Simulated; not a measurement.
Run report: MoS2 (charge +0.2), single-point calculation

The run: single-point calculation of MoS2 (6 atoms in the cell, total charge +0.2). Method and program: DFT PBEsol, scalar-relativistic, plane waves, PAW, no spin polarisation.

The structure derives from an entry of the Crystallography Open Database. Figures and captions count atoms from 1; the log counts them from 0 in places.

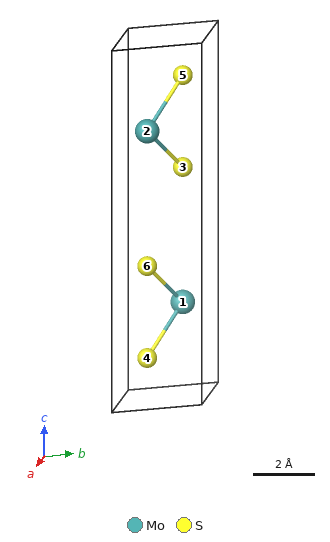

Fig. 1: The structure as given in the input (ball-and-stick view of the cell of the calculation, seen slightly off an axis; atoms are numbered from 1 in the order of the input). Near neighbours in the crystal (not all of them lie inside the picture): Mo has 6 S at 2.41 Å; S has 3 Mo at 2.41 Å.

**The input**
```yaml
crystal:
  lattice:
    - [3.169, 0.0, 0.0]
    - [-1.5845, 2.7444345046, 0.0]
    - [0.0, 0.0, 12.324]
  atoms:
    - { symbol: Mo, position: [0.3333333333, 0.6666666667, 0.25] }
    - { symbol: Mo, position: [0.6666666667, 0.3333333333, 0.75] }
    - { symbol: S, position: [0.3333333333, 0.6666666667, 0.623] }
    - { symbol: S, position: [0.6666666667, 0.3333333333, 0.123] }
    - { symbol: S, position: [0.3333333333, 0.6666666667, 0.877] }
    - { symbol: S, position: [0.6666666667, 0.3333333333, 0.377] }
total_charge: 0.2
basis:
  ecutwfc: 500
  fft_grid_basis: typed
kpoints:
  mp_grid: { grid: [9, 9, 2] }
hamiltonian:
  xc: pbesol
  pseudopotentials: { kind: paw }
scf:
  occupations: { method: gaussian, width: 0.05 }
output:
  forces: true
  stress: true
  eigenvalues: true
  bader: true
  write_density: true
  volumetric_format: npy
```

Machine: 2 threads of Intel Xeon (Granite Rapids), 32 GiB of memory available, shared host.

Command:
```bash
dft run input.yaml --threads 2 --pin off --max-ram 4096MiB --backend cpu --events-out ev --progress --plain --runs-dir out
```

**Log**
```
Engine: dft, x86_64-unknown-linux-gnu
Pseudopotentials: kind: paw
Pseudopotential: Mo, paw, valence charge 14, recommended cutoff 420 eV (normal), Mo.paw
Pseudopotential: S, paw, valence charge 6, recommended cutoff 420 eV (normal), S.paw
Functional definition: PBEsol
  exchange = pbesol_x
  correlation = pbesol_c
Crystal: 6 atoms, lattice volume = 107.183 Å³
Basis set: ecut = 500 eV, 2739 PW (Γ), exchange–correlation on 48×48×180 points (8 copies of the dense FFT grid, shifted against one another)
Bands: 32, of which v1, the nominal top of the filled ones, is band 26 counted from 1 (25 counted from 0)
Symmetry: 24 space group operations
Space group: P63/mmc (ITA 194), of the structure as read, at distance tolerance 4.8e-5 Å
k-points: 24 of 162
Non-local potential: Mo, projectors of the file, l = 0: 3, l = 1: 2, l = 2: 2, l = 3: 1
Non-local potential: S, projectors of the file, l = 0: 2, l = 1: 2, l = 2: 2
PAW form: soft (Blöchl's): semilocal exchange-correlation on the pseudo side does not see the compensation charge
PAW frozen core: Mo, regenerated for the run's functional, and the local potential with it (the file was generated under x = pbe(κ = 0.804, μ = 0.2195149727645171), c = pbe(β = 0.06672455060314922))
PAW frozen core: S, regenerated for the run's functional, and the local potential with it (the file was generated under x = pbe(κ = 0.804, μ = 0.2195149727645171), c = pbe(β = 0.06672455060314922))
PAW one-centre angular grid: Mo, 590 points (default); XC on 64 Gauss nodes
PAW one-centre angular grid: S, 110 points (default); XC on 64 Gauss nodes
Initial density: superposition of atomic densities (neutral atoms scaled as one to the charged cell's electrons: chi_scale 0, normalization atom), corrected by the library's trained network
Initial wavefunctions: pseudopotential atomic-orbital guess
Functional: x = pbesol(κ = 0.804, μ = 0.12345679012345678), c = pbesol(β = 0.046)
SCF iter   1: F=—  HF=-13342.507954 eV  |F-HF|=—  |Δ(HF+E_count)|=         —  Δρ=1.71e-2  dr2=8.88e-1  ethr=1.77e-3  ⟨swp⟩=6.5  Hψ=3339  notcnv=0
preconditioner: auto → LDOS  [insulator: Δε(μ)=0.274 eV  Ē_g=7.587 eV  σ=0.050 eV  W_gap=0.60  n_scr=26 (ndim 8)  ℏωp=21.5 eV  f_vac=0.016  D(μ)=1.62/eV (n_scr^D=6)  ε∞_Penn≈9.0  β→1.0]
SCF iter   2: F=—  HF=-13342.665639 eV  |F-HF|=—  |Δ(HF+E_count)|=   1.58e-1  Δρ=2.58e-2  dr2=1.79e0  ethr=1.71e-3  ⟨swp⟩=3.4  Hψ=1571  notcnv=0  defer=36
SCF iter   3: F=—  HF=-13342.452243 eV  |F-HF|=—  |Δ(HF+E_count)|=   2.13e-1  Δρ=1.19e-2  dr2=3.65e-1  ethr=1.71e-3  ⟨swp⟩=2.1  Hψ=1058  notcnv=0  defer=36
SCF iter   4: F=—  HF=-13342.399142 eV  |F-HF|=—  |Δ(HF+E_count)|=   5.31e-2  Δρ=1.12e-3  dr2=1.36e-3  ethr=7.06e-4  ⟨swp⟩=2.1  Hψ=1088  notcnv=0  defer=35
SCF iter   5: F=—  HF=-13342.399058 eV  |F-HF|=—  |Δ(HF+E_count)|=   8.41e-5  Δρ=2.74e-4  dr2=5.00e-5  ethr=2.63e-6  ⟨swp⟩=2.1  Hψ=1472  notcnv=0  defer=33
SCF iter   6: F=—  HF=-13342.399071 eV  |F-HF|=—  |Δ(HF+E_count)|=   1.29e-5  Δρ=9.34e-5  dr2=5.26e-6  ethr=9.66e-8  ⟨swp⟩=2.0  Hψ=1156  notcnv=0  defer=33
SCF iter   7: F=—  HF=-13342.399071 eV  |F-HF|=—  |Δ(HF+E_count)|=   3.89e-7  Δρ=1.63e-5  dr2=1.94e-7  ethr=1.02e-8  ⟨swp⟩=2.0  Hψ=1089  notcnv=0  defer=33
SCF iter   8: F=-13342.399071 eV  HF=-13342.399071 eV  |F-HF|=1.74e-9  |Δ(HF+E_count)|=   1.41e-8  Δρ=3.17e-6  dr2=7.51e-9  ethr=1.93e-10  ⟨swp⟩=8.9  Hψ=3319  notcnv=0
SCF 1 converged in 8 iterations: F = -13342.399071 eV  dr2 = 7.51e-9
  greatest PAW one-centre occupation: 0.999 electrons in one spin orbital (limit 2), on the Mo atom at site 1 (counted from 0), in its partial waves of l = 0
SCF converged after 8 iterations
Free energy (F): -13342.399071 eV
Harris-Foulkes:  -13342.399071 eV  (|F-HF|=1.74e-9)
Internal energy: -13342.397036 eV  (E = F + TS)
E sigma→0 (E₀):  -13342.398053 eV
Entropy (-TS):   -0.002034 eV (-0.339 meV/atom)
Fermi energy:    10.271089 eV
--- Per-component energies (eV) ---
  E_band       = -319.558656
  E_kinetic    = 1305.377944
  E_local      = -3922.509115  (includes V_loc(G=0)·N_el)
  E_nonlocal   = 401.817138
  E_hartree    = 1504.606538
  E_xc         = -747.948366
  E_vxc        = -804.730083  (∫ρ·V_xc dr)
  E_paw        = -8623.191141  (= ΣΔE_a)
  E_vpaw       = -308.729657  (= ΣTr[D̂ρ^β])
  E_aug_tail   = 0.000015  (compensation charges beyond the density's cutoff)
  E_ewald      = -3261.216446
  E_core_change = 0.666396  (= ΣΔE_core)
  E_smearing   = -0.002034  (= −TS)
  E_closure    = 0.000000  (closes the sum)
  E_deformation_potential = 3.407644  (in the stress; not in F)
  Σ components = -13342.399071   (vs F -13342.399071, Δ=0.00e0)
--- Forces (eV/Å), atoms counted from 1 ---
  atom   1  Mo    -0.00000000    -0.00000000     0.00000000
  atom   2  Mo     0.00000000     0.00000000     0.00000000
  atom   3  S      0.00000000     0.00000000     0.41338065
  atom   4  S     -0.00000000    -0.00000000     0.41338065
  atom   5  S      0.00000000     0.00000000    -0.41338065
  atom   6  S      0.00000000    -0.00000000    -0.41338065
  max |Σ_I F_I| component: 5.55e-17 eV/Å
--- Stress (GPa, compression-positive) ---
       -2.364592       0.000000       0.000000
        0.000000      -2.364592       0.000000
        0.000000       0.000000      -3.878641
  P = ⅓ Tr σ = -2.8693 GPa (-28.693 kbar)
--- Band table (eV; the first three rows and the last of 24) ---
  k-point 0: bands = ["-50.6833", "-50.6833", "-24.8792", "-24.8791", "-24.6206", "-24.6206", "-24.6206", "-24.6206", "-4.1444", "-3.8726", "-2.9211", "-2.4725", "3.9077", "4.9489", "7.2944", "7.5134", "7.5134", "7.5263", "7.5263", "8.6048", "8.6048", "8.6507", "8.6507", "9.5998", "9.6351", "10.7734", "12.8863", "12.8863", "12.9150", "12.9150", "13.0718", "13.0718"]
  k-point 1: bands = ["-50.6833", "-50.6833", "-24.8791", "-24.8791", "-24.6206", "-24.6206", "-24.6206", "-24.6206", "-4.0289", "-4.0289", "-2.6792", "-2.6792", "4.3470", "4.3470", "7.5197", "7.5197", "7.5197", "7.5197", "8.2226", "8.2226", "8.6278", "8.6278", "8.6278", "8.6278", "10.5111", "10.5111", "12.8924", "12.8924", "12.8924", "12.8924", "13.1666", "13.1666"]
  k-point 2: bands = ["-50.6787", "-50.6787", "-24.8700", "-24.8699", "-24.6675", "-24.6675", "-24.6313", "-24.6313", "-3.9580", "-3.6892", "-2.8322", "-2.4070", "4.1181", "5.1513", "6.9477", "7.1113", "7.1411", "7.7008", "7.7233", "7.9970", "8.3201", "8.3739", "8.7666", "9.6105", "9.7915", "10.4137", "12.6792", "12.6877", "12.7922", "12.8534", "12.9245", "13.0613"]
  k-point 23: bands = ["-50.6384", "-50.6384", "-24.9147", "-24.9147", "-24.8699", "-24.8699", "-24.7904", "-24.7904", "-1.7998", "-1.7998", "-1.7464", "-1.7464", "4.6401", "4.6401", "5.4276", "5.4276", "6.0050", "6.0050", "6.3700", "6.3700", "7.3661", "7.3661", "7.9330", "7.9330", "10.0827", "10.0827", "11.8035", "11.8035", "13.0549", "13.0549", "13.6579", "13.6579"]
--- Bader charges: 6 sites ---
  site symbol  charge [e]  shift [e]
     0     Mo      1.2301     0.0021
     1     Mo      1.2301     0.0021
     2      S     -0.5651     0.0011
     3      S     -0.5650     0.0011
     4      S     -0.5650     0.0011
     5      S     -0.5650     0.0011
  estimated error of the sums over rays = 7.3e-4 e
```

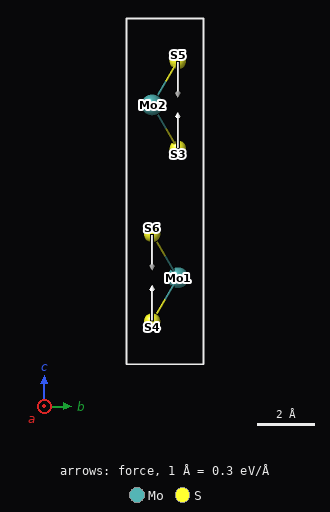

Fig. 2: Forces on the atoms as white arrows (ball-and-stick view of the cell of the calculation, along the a axis; atoms are numbered from 1 in the order of the input). The largest act on all 4 S atoms (0.41 eV/Å). The geometry is not a stationary point of this energy.

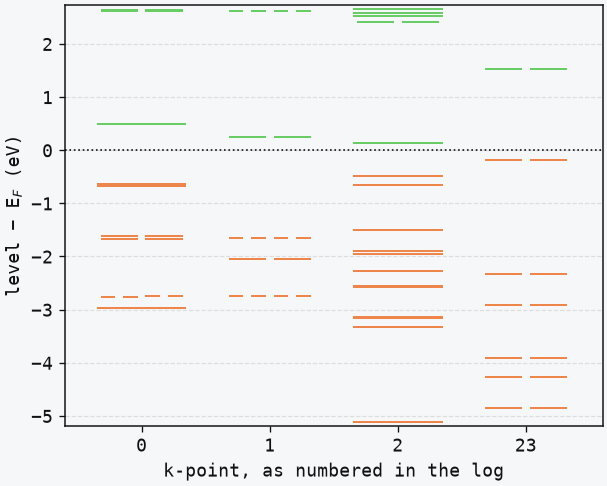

Fig. 3: Kohn–Sham levels near the Fermi level (dotted) at the few k-points that the log prints; levels within 0.02 eV of each other stand side by side. The system is metallic on the full mesh.

**Summary**

| quantity | value |
| --- | --- |
| outcome | converged |
| space group (tolerance 0.01 Å) | P6₃/mmc (194) |
| electrons treated | 51.800 |
| free energy | −13342.3991 eV |
| Fermi energy | 10.271 eV |
| gap on the k-point mesh | none (metallic) |
| pressure | −2.87 GPa |
| largest force (length of the vector) | 0.413 eV/Å |
| wall time | 18 s (CPU time 36 s) |
| peak memory | 0.46 GiB |
